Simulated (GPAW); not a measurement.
# MgO (Periclase): optical spectrum from first principles

Aim: the dielectric function of MgO (Periclase), and the optical constants that follow from it. The cell comes from an older database entry, whose edges can differ from later determinations, mostly by under a per cent.

Program: GPAW 26.7.0. Level of theory: DFT, PBE, plane-wave PAW (GPAW data sets), scalar-relativistic, RPA, optical limit. Results are calculated unless marked as measured.

The database entry behind the starting cell differs from later determinations by our own check (about 0.1 % long), so it need not match the best structure at ambient conditions.

## Step 1: Starting point

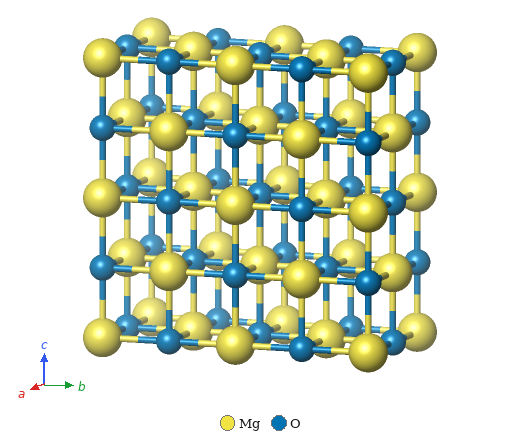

The cell as given, slightly off an axis (magnesium yellow, oxygen blue). 1×2×2 cells are drawn. This picture shows the conventional cell, with its axes. Some periodic images of atoms are drawn too.

Coordinates:

```cif
data_structure
_symmetry_space_group_name_H-M 'Fm-3m'
_symmetry_Int_Tables_number 225
_cell_length_a 4.2170
_cell_length_b 4.2170
_cell_length_c 4.2170
_cell_angle_alpha 90.000
_cell_angle_beta 90.000
_cell_angle_gamma 90.000
_cell_volume 74.99
loop_
_atom_site_label
_atom_site_type_symbol
_atom_site_symmetry_multiplicity
_atom_site_Wyckoff_symbol
_atom_site_fract_x
_atom_site_fract_y
_atom_site_fract_z
_atom_site_occupancy
Mg1 Mg 4 a 0.00000 0.00000 0.00000 1
O1 O 4 b 0.50000 0.00000 0.00000 1
```

## Step 2: Ground state

First the ground state: is it a metal or has it a gap?

This step: DFT, PBE, plane-wave PAW (GPAW data sets), scalar-relativistic, ground state (GPAW 26.7.0).

gs.py

```python
from ase import Atoms
from ase.dft.bandgap import bandgap
from gpaw import GPAW, PW, FermiDirac

atoms = Atoms(['Mg', 'O'],
              cell=[[0.000000000000, 2.108500000000, 2.108500000000],
                    [2.108500000000, 0.000000000000, 2.108500000000],
                    [2.108500000000, 2.108500000000, 0.000000000000]],
              scaled_positions=[[0.000000000000, 0.000000000000, 0.000000000000],
                                [0.500000000000, 0.500000000000, 0.500000000000]],
              pbc=[True, True, True])
atoms.calc = GPAW(mode=PW(500), xc='PBE', kpts={'size': (9, 9, 9), 'gamma': True},
                  occupations=FermiDirac(0.05), maxiter=150, txt='gs.txt')
print('energy (eV)', atoms.get_potential_energy())
print('Fermi level (eV)', atoms.calc.get_fermi_level())
print('valence electrons', atoms.calc.get_number_of_electrons())
print('gap (eV)', bandgap(atoms.calc, output=None)[0])
print('direct gap (eV)', bandgap(atoms.calc, direct=True, output=None)[0])
atoms.calc.write('gs.gpw')
```

Command:

```bash
OMP_NUM_THREADS=1 python gs.py
```

Numbers of over 12 decimals in the logs are rounded to 6 here.

The log of the run:

```text
__  _  _
 | _ |_)|_||  |
 |__||  | ||/\| - 26.7.0

Versions:
  Python: 3.12.14
  ASE:    3.29.0
  Numpy:  2.5.5
  Scipy:  1.18.1
  Libxc:  7.0.0

Input parameters:
  mode=PW(ecut=500.0),
  kpts=MonkhorstPack(size=(9, 9, 9), gamma=True),
  maxiter=150,
  occupations=Occupations(name='fermi-dirac', width=0.05, fixmagmom=False),
  xc=XC(name='PBE')

Diagonalizing LCAO Hamiltonian
Converting LCAO to pw mode

              O

       Mg

Atoms  # Å, Bohr magnetons
|   | symbol |        x |        y |        z |    initial magnetic moments |
| 0 |     Mg | 0.000000 | 0.000000 | 0.000000 | ( 0.0000,  0.0000,  0.0000) |
| 1 |      O | 2.108500 | 2.108500 | 2.108500 | ( 0.0000,  0.0000,  0.0000) |

Unit cell  # Å
| periodic |        x |        y |        z |  lengths |    angles |
|      yes | 0.000000 | 2.108500 | 2.108500 | 2.981869 | 60.000000 |
|      yes | 2.108500 | 0.000000 | 2.108500 | 2.981869 | 60.000000 |
|      yes | 2.108500 | 2.108500 | 0.000000 | 2.981869 | 60.000000 |

Number of symmetries: 48
Symmetry operations  # r_c * U_cc + t_c -> r_c
|    | kind |            matrix            |
|  0 |  σ   |  1, 0, 0,  1, 0,-1,  1,-1, 0 |
|  1 |  C2  |  1, 0, 0,  1,-1, 0,  1, 0,-1 |
|  2 |  E   |  1, 0, 0,  0, 1, 0,  0, 0, 1 |
|  3 |  σ   |  1, 0, 0,  0, 0, 1,  0, 1, 0 |
|  4 |  C4  |  1, 0,-1,  1, 0, 0,  1,-1, 0 |
|  5 |  S6  |  1, 0,-1,  1,-1, 0,  1, 0, 0 |
|  6 |  σ   |  1, 0,-1,  0, 1,-1,  0, 0,-1 |
|  7 |  C3  |  1, 0,-1,  0, 0,-1,  0, 1,-1 |
|  8 |  S6  |  1,-1, 0,  1, 0, 0,  1, 0,-1 |
|  9 |  C4  |  1,-1, 0,  1, 0,-1,  1, 0, 0 |
| 10 |  C3  |  1,-1, 0,  0,-1, 1,  0,-1, 0 |
| 11 |  σ   |  1,-1, 0,  0,-1, 0,  0,-1, 1 |
| 12 |  σ   |  0, 1, 0,  1, 0, 0,  0, 0, 1 |
| 13 |  C4  |  0, 1, 0,  0, 1,-1, -1, 1, 0 |
| 14 |  C3  |  0, 1, 0,  0, 0, 1,  1, 0, 0 |
| 15 |  S6  |  0, 1, 0, -1, 1, 0,  0, 1,-1 |
| 16 |  C2  |  0, 1,-1,  1, 0,-1,  0, 0,-1 |
| 17 |  σ   |  0, 1,-1,  0, 1, 0, -1, 1, 0 |
| 18 |  S4  |  0, 1,-1,  0, 0,-1,  1, 0,-1 |
| 19 |  C4  |  0, 1,-1, -1, 1, 0,  0, 1, 0 |
| 20 |  C3  |  0, 0, 1,  1, 0, 0,  0, 1, 0 |
| 21 |  σ   |  0, 0, 1,  0, 1, 0,  1, 0, 0 |
| 22 |  S6  |  0, 0, 1,  0,-1, 1, -1, 0, 1 |
| 23 |  C4  |  0, 0, 1, -1, 0, 1,  0,-1, 1 |
| 24 |  S4  |  0, 0,-1,  1, 0,-1,  0, 1,-1 |
| 25 |  C3  |  0, 0,-1,  0, 1,-1,  1, 0,-1 |
| 26 |  C2  |  0, 0,-1,  0,-1, 0, -1, 0, 0 |
| 27 |  S6  |  0, 0,-1, -1, 0, 0,  0,-1, 0 |
| 28 |  S4  |  0,-1, 1,  1,-1, 0,  0,-1, 0 |
| 29 |  C4  |  0,-1, 1,  0, 0, 1, -1, 0, 1 |
| 30 |  C2  |  0,-1, 1,  0,-1, 0,  1,-1, 0 |
| 31 |  σ   |  0,-1, 1, -1, 0, 1,  0, 0, 1 |
| 32 |  C3  |  0,-1, 0,  1,-1, 0,  0,-1, 1 |
| 33 |  S6  |  0,-1, 0,  0, 0,-1, -1, 0, 0 |
| 34 |  S4  |  0,-1, 0,  0,-1, 1,  1,-1, 0 |
| 35 |  C2  |  0,-1, 0, -1, 0, 0,  0, 0,-1 |
| 36 |  C2  | -1, 1, 0,  0, 1, 0,  0, 1,-1 |
| 37 |  S6  | -1, 1, 0,  0, 1,-1,  0, 1, 0 |
| 38 |  S4  | -1, 1, 0, -1, 0, 1, -1, 0, 0 |
| 39 |  C3  | -1, 1, 0, -1, 0, 0, -1, 0, 1 |
| 40 |  S6  | -1, 0, 1,  0, 0, 1,  0,-1, 1 |
| 41 |  C2  | -1, 0, 1,  0,-1, 1,  0, 0, 1 |
| 42 |  C3  | -1, 0, 1, -1, 1, 0, -1, 0, 0 |
| 43 |  S4  | -1, 0, 1, -1, 0, 0, -1, 1, 0 |
| 44 |  C2  | -1, 0, 0,  0, 0,-1,  0,-1, 0 |
| 45 |  i   | -1, 0, 0,  0,-1, 0,  0, 0,-1 |
| 46 |  σ   | -1, 0, 0, -1, 1, 0, -1, 0, 1 |
| 47 |  C2  | -1, 0, 0, -1, 0, 1, -1, 1, 0 |

BZ-sampling:
  Number of BZ points: 729
  Number of IBZ points: 35

  Monkhorst-Pack size: [9, 9, 9]
  Monkhorst-Pack shift: [0, 0, 0]

K-points  # in reciprocal-cell coordinates
|     |                                coordinates |     weight |
|   0 | (  0.00000000,   0.00000000,   0.00000000) | 0.00137174 |
|   1 | (  0.11111111,   0.11111111,   0.00000000) | 0.00823045 |
|   2 | (  0.11111111,   0.11111111,   0.11111111) | 0.01097394 |
|   3 | (  0.22222222,   0.11111111,   0.11111111) | 0.01646091 |
|   4 | (  0.22222222,   0.22222222,   0.00000000) | 0.00823045 |
|   5 | (  0.22222222,   0.22222222,   0.11111111) | 0.03292181 |
|   6 | (  0.22222222,   0.22222222,   0.22222222) | 0.01097394 |
|   7 | (  0.33333333,   0.22222222,   0.11111111) | 0.03292181 |
|   8 | (  0.33333333,   0.22222222,   0.22222222) | 0.03292181 |
|   9 | (  0.33333333,   0.33333333,  -0.33333333) | 0.01646091 |
| ... |                                            |            |
|  34 | (  0.44444444,   0.44444444,   0.44444444) | 0.01097394 |

Plane wave coefficients: 531
Cutoff: 500.0 eV

Spin-components: 1 (collinear spins)
Bands:           12
Projectors:      10
Spin-degeneracy: 2
Datatype:        complex128

Parallelization:
  kpt:    1
  domain: 1
  band:   1

Density:
  Valence electrons: 16.0
  Components: 1
  Grid points: [16 16 16]
  Charge: 0.0  # |e|

Potential:
  Grid points: [16 16 16]

species:
  Mg:
    name:    Magnesium
    id:
    Z:       12.0
    valence: 10
    core:    2
    charge:  0.0  # [|e|]
    compensation charges:
      type: gauss
      rc: 0.33  # [Å]
      lmax: 2
    cutoffs:
      filter: 1.86  # [Å]
      core: 0.54  # [Å]
    projectors
    | kind |    occ | energy [eV] | rcut [Å] |
    |   2s |  2.000 |     -79.840 |    1.090 |
    |   3s |  2.000 |      -4.705 |    1.090 |
    |   2p |  6.000 |     -46.613 |    1.085 |
    |   3p |  0.000 |      -1.330 |    1.085 |
    |    d |        |       0.000 |    1.037 |

    Using partial waves for Mg as LCAO basis

  O:
    name:    Oxygen
    id:
    Z:       8.0
    valence: 6
    core:    2
    charge:  0.0  # [|e|]
    compensation charges:
      type: gauss
      rc: 0.21  # [Å]
      lmax: 2
    cutoffs:
      filter: 1.17  # [Å]
      core: 0.83  # [Å]
    projectors
    | kind |    occ | energy [eV] | rcut [Å] |
    |   2s |  2.000 |     -23.961 |    0.688 |
    |   2p |  4.000 |      -9.029 |    0.598 |
    |    s |        |       3.251 |    0.688 |
    |    p |        |      18.182 |    0.598 |
    |    d |        |       0.000 |    0.619 |

    Using partial waves for O as LCAO basis

Reference energy: -7490.497190  # eV

eigensolver:
  PPCG
  Converge bands: occupied
  niter=2

density mixing:
  MSR1-Mixer
  Pratt-step length: 0.05
  Maximum mixing coefficient: 0.75
  Old densities: 10
  SVD Regularization: 0.005
  Good broyden scale: 1.0
  Trust region scale: 1.0
  Backstep threshold: 4.0
  History deletion threshold: 6.0
  Fourier metric: weight=20.0, sigma=0.015

occupation numbers:
  Fermi-Dirac:
    width: 0.0500  # eV

poisson solver:
  ecut: 4000.0  # eV

xc functional:
  name: PBE with 2 nearest neighbor stencil

convergence criteria:
- Maximum [total energy] change in last 3 cyles: 0.0005 eV / valence electron
- Maximum integral of absolute [dens]ity change: 0.0001 electrons / valence electron
- Maximum integral of absolute [eigenst]ate change: 4e-08 eV^2 / valence electron
maximum number of iterations: 150

SCF iterations
|iter     |      energy | eigst |  dens |
|iter:   1||  -13.004755 | +0.20 |       |
|iter:   2||  -12.677460 | -1.82 | -0.99 |
|iter:   3||  -11.774246 | -0.98 | -1.04 |
|iter:   4||  -11.778593 | -2.89 | -1.58 |
|iter:   5||  -11.783388 | -2.79 | -1.85 |
|iter:   6||  -11.783465c| -5.08 | -2.97 |
|iter:   7||  -11.783487c| -6.01 | -3.35 |
|iter:   8||  -11.783487c| -7.44c| -4.37c|

Converged in 8 steps
SCF loop duration: 2.531 s (0.316 s/step)
Energy contributions relative to reference atoms: (reference = -7490.497190)

Energy contributions:
  Kinetic:           9.561513
  Coulomb:          -7.274312
  Zero:             -0.000177
  External:          0.000000
  Xc:              -14.070511
  Entropy:          -0.000000
  Spinorbit:         0.000000
  ----------------------------
  Free energy:     -11.783487
  Extrapolated:    -11.783487

dipole moment: (-6.047430, -6.047430, -6.047430)  # |e|*Ang

Fermi level: 5.770
Eigenvalues  # (at kpt = [0.000, 0.000, 0.000])
| band index |      eig [eV] | occ [0-2] |
|          0 |       -67.546 |     2.000 |
|          1 |       -34.291 |     2.000 |
|          2 |       -34.291 |     2.000 |
|          3 |       -34.291 |     2.000 |
|          4 |       -12.392 |     2.000 |
|          5 |         4.826 |     2.000 |
|          6 |         4.826 |     2.000 |
|          7 |         4.826 |     2.000 |
|          8 |         9.568 |     0.000 |
|          9 |        24.538 |     0.000 |
|         10 |        28.565 |     0.000 |
|         11 |        29.146 |     0.000 |

Gap: 4.742 eV
Transition (v -> c):
  (s=0, k=0, n=7, [0.00, 0.00, 0.00]) -> (s=0, k=0, n=8, [0.00, 0.00, 0.00])
No difference between direct/indirect transitions

--- standard output ---
energy (eV) -11.783487
Fermi level (eV) 5.770402
valence electrons 16.0
gap (eV) 4.742006
direct gap (eV) 4.742006
```

Wall time 4 s (1 thread of Arm Neoverse V2, shared host); peak memory 0.13 GiB.

Numbers from this step:

| Item | Value |
| --- | --- |
| energy | -11.78 eV |
| Fermi energy | 5.770 eV |
| gap on the k-mesh | 4.742 eV |
| direct gap on the mesh | 4.742 eV |
| electrons | 16 |

There is a gap, 4.74 eV on this mesh (points off the mesh can give less), so no carriers' term is needed.

## Step 3: Bands for the response

The response needs many more empty bands than the density does.

This step: DFT, PBE, plane-wave PAW (GPAW data sets), scalar-relativistic, bands at fixed density (GPAW 26.7.0).

nscf.py

```python
from ase.dft.bandgap import bandgap
from gpaw import GPAW, FermiDirac

calc = GPAW('gs.gpw').fixed_density(kpts={'size': (14, 14, 14), 'gamma': True}, nbands=27, convergence={'bands': 21},
                                    occupations=FermiDirac(0.001), txt='nscf.txt')
print('gap (eV)', bandgap(calc, output=None)[0])
print('direct gap (eV)', bandgap(calc, direct=True, output=None)[0])
print('top band over the Fermi level (eV)', min(calc.get_eigenvalues(kpt=k)[20] for k in range(len(calc.get_ibz_k_points()))) - calc.get_fermi_level())
calc.write('full.gpw', mode='all')
```

Command:

```bash
OMP_NUM_THREADS=1 python nscf.py
```

The log of the run:

```text
Diagonalizing LCAO Hamiltonian
Converting LCAO to pw mode
convergence criteria:
- Maximum integral of absolute [eigenst]ate change: 4e-08 eV^2 / valence electron
maximum number of iterations: 150

SCF iterations
|iter     |      energy | eigst |  dens |
|iter:   1||             | +2.93 |       |
|iter:   2||             | +1.06 |       |
|iter:   3||             | -0.52 |       |
|iter:   4||             | -2.77 |       |
|iter:   5||             | -4.19 |       |
|iter:   6||             | -6.55 |       |
|iter:   7||             | -7.62c|       |
SCF steps: 7
  __  _  _
 | _ |_)|_||  |
 |__||  | ||/\| - 26.7.0

Versions:
  Python: 3.12.14
  ASE:    3.29.0
  Numpy:  2.5.5
  Scipy:  1.18.1
  Libxc:  7.0.0

Input parameters:
  mode=PW(ecut=500.0),
  convergence={'bands': 21},
  gpts=array([16, 16, 16]),
  kpts=MonkhorstPack(size=(14, 14, 14), gamma=True),
  maxiter=150,
  nbands=27,
  occupations=Occupations(name='fermi-dirac', width=0.001, fixmagmom=False),
  parallel={},
  xc=XC(name='PBE')

--- standard output ---
gap (eV) 4.742006
direct gap (eV) 4.742006
top band over the Fermi level (eV) 35.058690
```

Elapsed: 15 s, on 1 thread; peak memory 0.16 GiB.

## Step 4: Dielectric function, RPA

Transitions between filled and empty bands, summed over the zone, give the optical response, so mesh, band count and broadening shape it.

The induced potential is part of this response.

This step: DFT, PBE, plane-wave PAW (GPAW data sets), scalar-relativistic, RPA, optical limit (GPAW 26.7.0).

df.py

```python
from gpaw.response.df import DielectricFunction

df = DielectricFunction('full.gpw', frequencies={'type': 'nonlinear', 'domega0': 0.03, 'omega2': 8},
                        ecut=60,
                        eta=0.2,
                        nbands=21,
                        txt='df.txt')
for direction in ['x']:
    df.get_dielectric_function(xc='RPA', direction=direction, filename=f'df_{direction}.csv')
```

Command:

```bash
OMP_NUM_THREADS=1 python df.py
```

The log of the run:

```text
Using integrator: PointIntegrator
NonLinearFrequencyDescriptor(from 0.000 to 116.147 eV, 553 points)
Nonperiodic BCs:  [False False False]
Using integrator: PointIntegrator
NonLinearFrequencyDescriptor(from 0.000 to 116.147 eV, 553 points)
Nonperiodic BCs:  [False False False]

Calculating chi0 body with:
    Ground state adapter containing:
    Number of spins: 1
    Number of kpoints: 2744
    Number of irreducible kpoints: 104
    Number of completely occupied states: 8
    Number of partially occupied states: 8

    Linear response parametrization:
    q_c: [0.0, 0.0, 0.0]
    Number of frequency points: 553
    Planewave cutoff: 60.0
    Number of bands: 21
    Number of planewaves: 15
    Broadening (eta): 0.2

Integrating chi0 body.

Symmetries of q_c:
    Direct symmetries (Uq -> q): 48
    Indirect symmetries (TUq -> q): 0
In total 48 allowed symmetries.

104 groups of equivalent kpoints. 96.209913% reduction.

Integral kind: spectral function

Calculating chi0 optical extensions with:
    Ground state adapter containing:
    Number of spins: 1
    Number of kpoints: 2744
    Number of irreducible kpoints: 104
    Number of completely occupied states: 8
    Number of partially occupied states: 8

    Linear response parametrization:
    Number of frequency points: 553
    Planewave cutoff: 60.0
    Number of bands: 21
    Number of planewaves: 15
    Broadening (eta): 0.2
Integrating chi0 head and wings.

Symmetries of q_c:
    Direct symmetries (Uq -> q): 48
    Indirect symmetries (TUq -> q): 0
In total 48 allowed symmetries.

104 groups of equivalent kpoints. 96.209913% reduction.

Integral kind: spectral function wings
```

Wall time 4 s (1 thread); peak memory 0.2 GiB.

Read-outs, printed or worked out from the files:

```
electronic dielectric constant ε∞, mean over x, y and z (by symmetry where fewer were run) : 3.039
main peak of Im epsilon, first axis                                                        : 11.04 eV
```

The Im ε, E ∥ x has structure finer than the step of the table below, so its rows give means over 1 eV, whole bins alone (the curve runs from 0 to 21.9 eV). Peaks (eV: height): 8.9: 3.32, 11.0: 4.32, 18.2: 2.50.

Values under the direct gap are tails of Lorentzian lines. The Im ε, E ∥ x by photon energy; means over each step:

| photon energy (eV) | Im ε, E ∥ x |
| --- | --- |
| 1 | 0.00847 |
| 2 | 0.0190 |
| 3 | 0.0358 |
| 4 | 0.0836 |
| 5 | 0.482 |
| 6 | 0.947 |
| 7 | 1.35 |
| 8 | 2.07 |
| 9 | 3.01 |
| 10 | 2.78 |
| 11 | 3.68 |
| 12 | 2.74 |
| 13 | 2.07 |
| 14 | 1.85 |
| 15 | 2.26 |
| 16 | 2.30 |
| 17 | 2.15 |
| 18 | 2.21 |
| 19 | 1.40 |
| 20 | 0.828 |
| 21 | 0.902 |

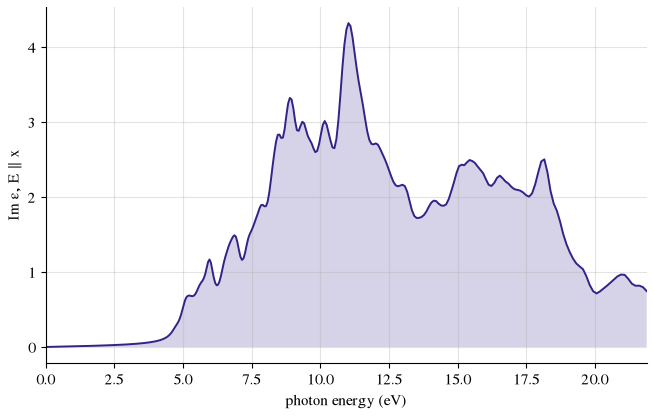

Im ε, E ∥ x against photon energy.

Table of Re ε, E ∥ x by photon energy:

| photon energy (eV) | Re ε, E ∥ x |
| --- | --- |
| 0 | 3.04 |
| 1 | 3.06 |
| 2 | 3.13 |
| 3 | 3.26 |
| 4 | 3.51 |
| 5 | 4.02 |
| 6 | 3.73 |
| 7 | 3.66 |
| 8 | 4.09 |
| 9 | 3.00 |
| 10 | 2.88 |
| 11 | 2.25 |
| 12 | 0.950 |
| 13 | 0.885 |
| 14 | 1.29 |
| 15 | 1.39 |
| 16 | 0.621 |
| 17 | 0.412 |
| 18 | 0.280 |
| 19 | -0.540 |
| 20 | -0.119 |
| 21 | 0.0958 |

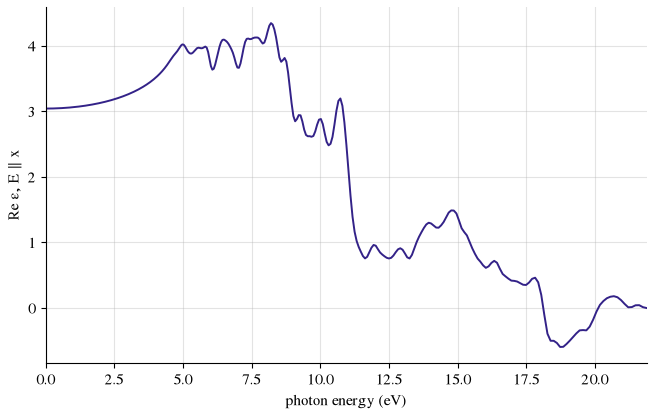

Re ε, E ∥ x, plotted against photon energy.

The reflectivity at normal incidence, E ∥ x has structure finer than the step of the table below, so its rows give means over 1 eV, whole bins alone (the curve runs from 0 to 21.9 eV). Peaks (eV: height): 8.9: 17.5, 11.2: 22.5, 18.9: 29.4.

Table of reflectivity at normal incidence, E ∥ x by photon energy; means over each step:

| photon energy (eV) | reflectivity at normal incidence, E ∥ x (%) |
| --- | --- |
| 1 | 7.44 |
| 2 | 7.71 |
| 3 | 8.25 |
| 4 | 9.30 |
| 5 | 11.0 |
| 6 | 11.5 |
| 7 | 12.4 |
| 8 | 14.7 |
| 9 | 16.2 |
| 10 | 14.7 |
| 11 | 19.8 |
| 12 | 17.3 |
| 13 | 13.3 |
| 14 | 10.2 |
| 15 | 12.7 |
| 16 | 15.4 |
| 17 | 16.4 |
| 18 | 20.5 |
| 19 | 28.0 |
| 20 | 21.0 |
| 21 | 14.9 |

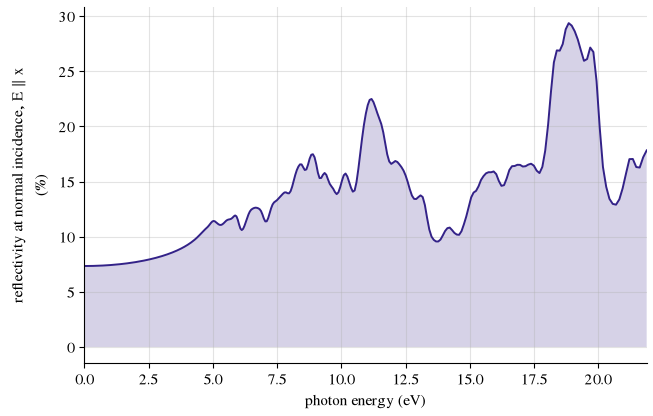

Reflectivity at normal incidence, E ∥ x, plotted against photon energy.

Refractive index n and extinction k against photon energy:

| photon energy (eV) | n | k |
| --- | --- | --- |
| 0 | 1.74 | 0 |
| 1 | 1.75 | 0.00240 |
| 2 | 1.77 | 0.00530 |
| 3 | 1.80 | 0.00971 |
| 4 | 1.87 | 0.0202 |
| 5 | 2.01 | 0.130 |
| 6 | 1.95 | 0.292 |
| 7 | 1.95 | 0.352 |
| 8 | 2.07 | 0.453 |
| 9 | 1.92 | 0.838 |
| 10 | 1.85 | 0.751 |
| 11 | 1.88 | 1.14 |
| 12 | 1.38 | 0.981 |
| 13 | 1.27 | 0.852 |
| 14 | 1.34 | 0.709 |
| 15 | 1.44 | 0.820 |
| 16 | 1.22 | 0.929 |
| 17 | 1.14 | 0.936 |
| 18 | 1.16 | 1.04 |
| 19 | 0.673 | 0.996 |
| 20 | 0.557 | 0.655 |
| 21 | 0.730 | 0.661 |

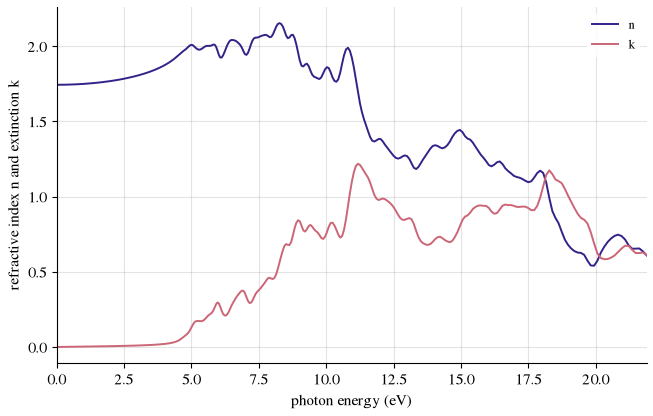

Refractive index n and extinction k against photon energy.

The loss function −Im 1/ε at q → 0, E ∥ x has structure finer than the step of the table below, so its rows give means over 2 eV, whole bins alone (the curve runs from 0 to 21.9 eV). Peaks (eV: height): 20.1: 1.39.

Values under the direct gap are tails of Lorentzian lines. The loss function −Im 1/ε at q → 0, E ∥ x by energy loss; means over each step:

| energy loss (eV) | loss function −Im 1/ε at q → 0, E ∥ x |
| --- | --- |
| 2 | 0.00198 |
| 4 | 0.00910 |
| 6 | 0.0599 |
| 8 | 0.101 |
| 10 | 0.179 |
| 12 | 0.325 |
| 14 | 0.379 |
| 16 | 0.390 |
| 18 | 0.474 |
| 20 | 1.04 |

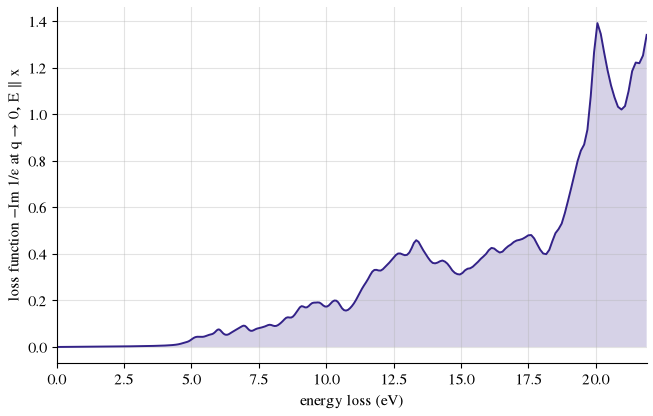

Loss function −Im 1/ε at q → 0, E ∥ x against energy loss.

Optical constants at common wavelengths, from n + ik = √ε:

| wavelength (nm) | n | k | R (%) | 1/α |
| --- | --- | --- | --- | --- |
| 633 | 1.77 | 0.005 | 7.7 | 9.8 µm |
| 450 | 1.79 | 0.008 | 8.1 | 4.3 µm |
| 405 | 1.81 | 0.010 | 8.3 | 3.2 µm |
| 365 | 1.83 | 0.013 | 8.5 | 2.3 µm |
| 308 | 1.88 | 0.021 | 9.3 | 1.2 µm |
| 248 | 2.01 | 0.130 | 11.4 | 152 nm |
| 193 | 2.03 | 0.249 | 12.2 | 62 nm |

Below the direct gap, k and the depth come from the tails of the Lorentzian lines, not from transitions.

Rows near the edge hang on the gap, which this functional as a rule makes too small, and phonon-assisted absorption is left out.

## Step 5: Summary of results

- electronic dielectric constant ε∞, mean over x, y and z (by symmetry where fewer were run) (RPA): 3.04
- main peak of Im epsilon, first axis: 11.0 eV

**Reading.** At this level (PBE, RPA) MgO has ε∞ = 3.04 and n = 1.75 at 1550 nm, and Im ε peaks at 11.0 eV. On the mesh the gap is 4.74 eV and the least direct gap 4.74 eV. Local fields change the static value along x from 3.18 to 3.04 (-4 %). Distinct maxima of Im ε, read by a parabola through the highest points, lie at 8.91 eV (3.3), 10.17 eV (3.0), 11.04 eV (4.3) and 18.12 eV (2.5). Excitons and phonon-assisted transitions are missing; PBE gaps are as a rule too small, which pulls the onset down and ε∞ up. The sum runs over mesh points, so small or evenly spaced maxima can still be ripples of the mesh. In this version of GPAW the matrix elements of the optical limit are incomplete, which can lower ε − 1 by up to a tenth where first-row anions or d states rule, and shift it by more in d metals.

[Machine, clock and banner lines and Python warnings are left out of the logs.]

[Logs are printed without paths, hosts, clocks, repeated set-up lines and the standing remarks that a program may print on its own settings, such as how far it seeks lower states.]

[Hosts, paths, dates, database ids (printed as entryN), source tags and the programs' standing remarks are cut or masked in the printed files.]
